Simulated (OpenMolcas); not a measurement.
**triplet H2O at 3 levels**

We compute a comparison of 3 runs (UPBE/pcseg-0, USVWN5/pcseg-0, ROMP2/pcseg-0) of triplet H2O. 

Program for the calculation: OpenMolcas 26.06.

**Experimental background.**

The water molecule has been measured as vapour, isolated in solid neon, and enclosed singly in $\mathrm{C_{60}}$, where the cage alters its properties.

Infrared absorption of solid $\mathrm{H_2O@C_{60}}$ at 5 K puts the bending fundamental $\nu_2$ at $1569.2\ \mathrm{cm^{-1}}$ for ortho and $1571.0\ \mathrm{cm^{-1}}$ for para water, and the symmetric stretch $\nu_1$ at $3573.2$ and $3573.7\ \mathrm{cm^{-1}}$ respectively [2]. The antisymmetric stretch $\nu_3$, an average of two rovibrational lines, is $3659.6\ \mathrm{cm^{-1}}$ [2]. Combination bands lie at $5205.2$ ($\nu_2+\nu_3$), $6716.6$ ($2\nu_2+\nu_3$, 10 K) and $7065.8\ \mathrm{cm^{-1}}$ ($\nu_1+\nu_3$) [2]. The overtones $2\nu_2$, $3105.5\ \mathrm{cm^{-1}}$ at 10 K, and $2\nu_1$, $7027.0\ \mathrm{cm^{-1}}$, are estimates from para lines less their rotational energy [2]. Relative to free water, the cage lowers the bend and its overtone by 1.6% and the other frequencies by about 2.4% [2]. In solid neon at 6.5 K, a water band in the bending region appears at $1595.9\ \mathrm{cm^{-1}}$ [3]. Anharmonicity places the fundamentals of free water below its harmonic wavenumbers, by roughly $180\ \mathrm{cm^{-1}}$ for the stretches and $50\ \mathrm{cm^{-1}}$ for the bend, and the cage shift is additional.

The caged molecule also absorbs at $110\ \mathrm{cm^{-1}}$ through quantised motion of its centre of mass [2]. Fitted ground-state rotational constants, which absorb translation–rotation coupling, are $A=24.15\pm0.17$, $B=15.3\pm0.8$ and $C=8.48\pm0.07\ \mathrm{cm^{-1}}$ [2]. The dipole moment is $0.50\pm0.05$ D from infrared intensities, against $0.51\pm0.05$ D from earlier dielectric measurements [2]. Both are about a quarter of the free-molecule value, a reduction ascribed to the opposing dipole induced in the cage [2].

For $\mathrm{H_2{}^{17}O}$ vapour at 0.1–0.3 Pa, Lamb-dip spectroscopy gives $216698971.73\pm0.02$ MHz for the $1_{11}\leftarrow0_{00}$ line of the $(200)\leftarrow(000)$ overtone, with hyperfine structure removed [4]. This is a single rovibrational line, not the band origin. The $^{17}\mathrm{O}$ quadrupole coupling constants in the excited (200) state are $\chi_{aa}=-8.86\pm0.09$ and $\chi_{bb}=-1.86\pm0.14$ MHz, with $3\sigma$ uncertainties [4].

Electron impact gives an appearance energy of $12.6\pm0.5$ eV for $\mathrm{H_2O^+}$, measured on residual water from a copper carboxylate sample [5]. Emission from excited $\mathrm{H_2O^+}$ in high bending levels begins at $15.8\pm0.3$ eV, compared with an earlier $15.0\pm0.5$ eV [1]; these are not lowest ionisation energies.

Dissociation to $\mathrm{OH}(A\,^2\Sigma^+)$ has an emission threshold of $9.4\pm0.3$ eV, just above the thermochemical minimum, while an earlier measurement gave $9.0\pm0.3$ eV [1]. The two agree within their uncertainties. Balmer-$\alpha$ emission from the hydrogen fragment starts at $17.74\pm0.3$ eV, and emission from $\mathrm{OH^+}(A\,^3\Pi)$ at about $23.0\pm0.3$ eV [1]. The latter exceeds its thermochemical minimum by more than 1 eV, so it is better read as an onset of detectable emission than as a reaction energy.

Sources

[1] "Diagnostics of collisions between electrons and water molecules in near-ultraviolet and visible wavelengths" (2019, arXiv:1909.08878)
[2] "Infrared spectroscopy of endohedral water in C$_{60}$" (2021, arXiv:2102.06389)
[3] "Separate silicate and carbonaceous solids formed from mixed atomic and molecular species diffusing in neon ice" (2020, arXiv:2002.10728)
[4] "Hyperfine-Resolved Near-Infrared Spectra of H217O" (2021, doi:10.1021/acs.jpca.1c05681)
[5] "Electron interaction with copper(II) carboxylate compounds" (2018, doi:10.3762/bjnano.9.38)

The runs below aren't set against these values.

## (1) The system as given

H2O: 3 atoms, total charge 0, spin state triplet. SMILES of the parent species: `O`. The shape is that of a PBE0-D4/def2-TZVP optimisation. That shape belongs to the parent species and isn't relaxed for this state.

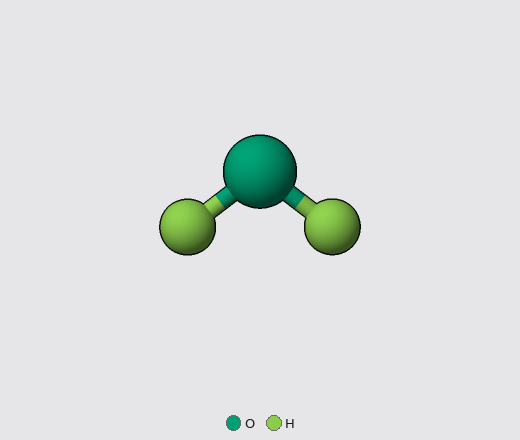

The structure, seen from a chosen angle (oxygen teal, hydrogen green).

## (2) The energy at UPBE/pcseg-0 (run 1)

mol.inp

```
* H2O Kohn-Sham DFT

&GATEWAY
  BasLib
  $CurrDir
  Coord
  3
  bohr
  O     -0.57202010     0.37832317    -0.26569549
  H      0.88155724     1.03632581     0.59583065
  H     -0.30953714    -1.41464898    -0.33013515
  Basis
  pcseg-0
  Group
  NoSym

&SEWARD
  GridInput
  Grid=UltraFine
  End of Grid

&SCF
  UHF
  Spin
  3
  KSDFT
  PBE
  Thresholds
  1e-10 1e-07 1e-07 1e-05
  PrOrbitals
  1 1
```

The basis set pcseg-0 is read from a file made from the Basis Set Exchange's data (not shown).

Launch:

```sh
$ export MOLCAS_MEM=1860
$ pymolcas mol.inp > mol.log
```

The program printed:

```text
--- Start Module: gateway ---
[...]
--- Stop Module: gateway /rc=_RC_ALL_IS_WELL_ ---
--- Start Module: seward ---
[...]
      Basis functions           13
--- Stop Module: seward /rc=_RC_ALL_IS_WELL_ ---
--- Start Module: scf ---
[...]
       Convergence after  13 Iterations
[...]
::    Total KS-DFT energy                             -75.8230000107
[...]
      Total spin, S                                     1.0001717956
[...]
      Total electronic charge=   10.000000
      Total            charge=   -0.000000
[...]
      Dipole Moment (debye):
      Origin of the operator (angstrom)=   -0.2519    0.1666   -0.1170
                   X= -3.4876E-01               Y=  2.3028E-01               Z= -1.6204E-01           Total=  4.4824E-01
      Quadrupole Moment (debye*angstrom):
[...]
--- Stop Module: scf /rc=_RC_ALL_IS_WELL_ ---
[...]
```

Run time: 5.1 s. Hardware: 1 thread of AMD EPYC 7R43 (Zen 3), shared host; peak memory 0.37 GiB.

## (3) A single-point energy at USVWN5/pcseg-0 (run 2)

mol.input

```
&GATEWAY
  BasLib = $CurrDir
  Coord
  3
  bohr
  O     -0.57202010     0.37832317    -0.26569549
  H      0.88155724     1.03632581     0.59583065
  H     -0.30953714    -1.41464898    -0.33013515
  Basis = pcseg-0
  Group = NoSym

&SEWARD
  GridInput
  Grid=UltraFine
  End of Grid

&SCF
  UHF
  Spin = 3
  KSDFT = SVWN5
  Thresholds = 1e-10 1e-07 1e-07 1e-05
  PrOrbitals = 1 1
```

The basis set pcseg-0 is read from a file made from the Basis Set Exchange's data (not shown).

Launch:

```sh
$ export MOLCAS_MEM=1860
$ pymolcas mol.input > mol.log
```

The program printed:

```text
--- Start Module: gateway ---
[...]
--- Stop Module: gateway /rc=_RC_ALL_IS_WELL_ ---
--- Start Module: seward ---
[...]
      Basis functions           13
--- Stop Module: seward /rc=_RC_ALL_IS_WELL_ ---
--- Start Module: scf ---
[...]
       Convergence after  13 Iterations
[...]
::    Total KS-DFT energy                             -75.3399647082
[...]
      Total spin, S                                     1.0001856009
[...]
      Total electronic charge=   10.000000
      Total            charge=   -0.000000
[...]
      Dipole Moment (debye):
      Origin of the operator (angstrom)=   -0.2519    0.1666   -0.1170
                   X= -3.1911E-01               Y=  2.1072E-01               Z= -1.4826E-01           Total=  4.1014E-01
      Quadrupole Moment (debye*angstrom):
[...]
--- Stop Module: scf /rc=_RC_ALL_IS_WELL_ ---
[...]
```

Run time: 4.8 s. Hardware: 1 thread of AMD EPYC 7R43 (Zen 3), shared host; peak memory 0.37 GiB.

## (4) A single-point energy at ROMP2/pcseg-0 (run 3)

mol.input

```
* H2O ROMP2

&GATEWAY
  BasLib = $CurrDir
  Coord
  3
  bohr
  O     -0.57202010     0.37832317    -0.26569549
  H      0.88155724     1.03632581     0.59583065
  H     -0.30953714    -1.41464898    -0.33013515
  Basis = pcseg-0
  Group = NoSym

&SEWARD

&SCF
  UHF
  Spin = 3
  Thresholds = 1e-10 1e-07 1e-07 1e-05
  PrOrbitals = 1 1

&RASSCF
  FileOrb = $Project.UnaOrb
  Spin = 3
  Nactel = 2 0 0
  Inactive = 4
  Ras2 = 2
  OutOrbitals = Canonical
  OrbListing = Nothing

&CASPT2
  IPEA = 0.0
  Frozen = 1
```

The basis set pcseg-0 is read from a file made from the Basis Set Exchange's data (not shown).

Launch:

```sh
$ export MOLCAS_MEM=1860
$ pymolcas mol.input > mol.log
```

The program printed:

```text
--- Start Module: gateway ---
[...]
--- Stop Module: gateway /rc=_RC_ALL_IS_WELL_ ---
[...]
      Basis functions           13
[...]
       Convergence after  14 Iterations
[...]
::    Total SCF energy                                -75.5246144996
[...]
      Total spin, S                                     1.0011783132
[...]
--- Start Module: rasscf ---
[...]
      Number of active orbitals                  2
[...]
      Spin quantum number                      1.0
[...]
      Active orbitals                            2
[...]
      Number of CSFs                             1
[...]
      Number of root(s) required                 1
[...]
      Convergence after  6 iterations
[...]
      printout of CI-coefficients larger than  0.05 for root  1
      energy=     -75.521918
      conf/sym  11     Coeff  Weight
             1  uu   1.00000 1.00000
      Natural orbitals and occupation numbers for root  1
      sym 1:   1.000000   1.000000
      ************************************************************************************************************************
      *                                                    Final results                                                     *
[...]
::    RASSCF root number  1 Total energy:    -75.52191795
[...]
      Total electronic charge=   10.000000
      Total            charge=   -0.000000
[...]
      Dipole Moment (debye):
      Origin of the operator (angstrom)=   -0.2519    0.1666   -0.1170
                   X= -2.8712E-01               Y=  1.8889E-01               Z= -1.3348E-01           Total=  3.6869E-01
      Quadrupole Moment (debye*angstrom):
[...]
--- Stop Module: rasscf /rc=_RC_ALL_IS_WELL_ ---
[...]
      E2 (Variational):          -0.1053414771
      Total energy:             -75.6272594252
[...]
      Reference weight:           0.97135
[...]
::    CASPT2 Root  1     Total energy:    -75.62725943
[...]
```

Wall time 3.6 s (1 thread of AMD EPYC 7R43 (Zen 3), shared host); peak memory 0.37 GiB.

## (5) The series

```csv
run,level,integration grid,frozen core orbitals,energy (Eh),dipole moment (D),HOMO energy (eV),⟨S²⟩,wall time
1,UPBE/pcseg-0,UltraFine,–,-75.823000,0.45,-1.36,2.001,5.1 s
2,USVWN5/pcseg-0,UltraFine,–,-75.339965,0.41,-1.37,2.001,4.8 s
3,ROMP2/pcseg-0,–,1,-75.627259,–,–,–,3.6 s
```

## (6) Outcome

| quantity | value |
| --- | --- |
| run 3: total energy | -75.62726 Eh |

What this shows: Totals of different functionals can't be ranked against each other. All runs together took 14 s, the longest 5.1 s.
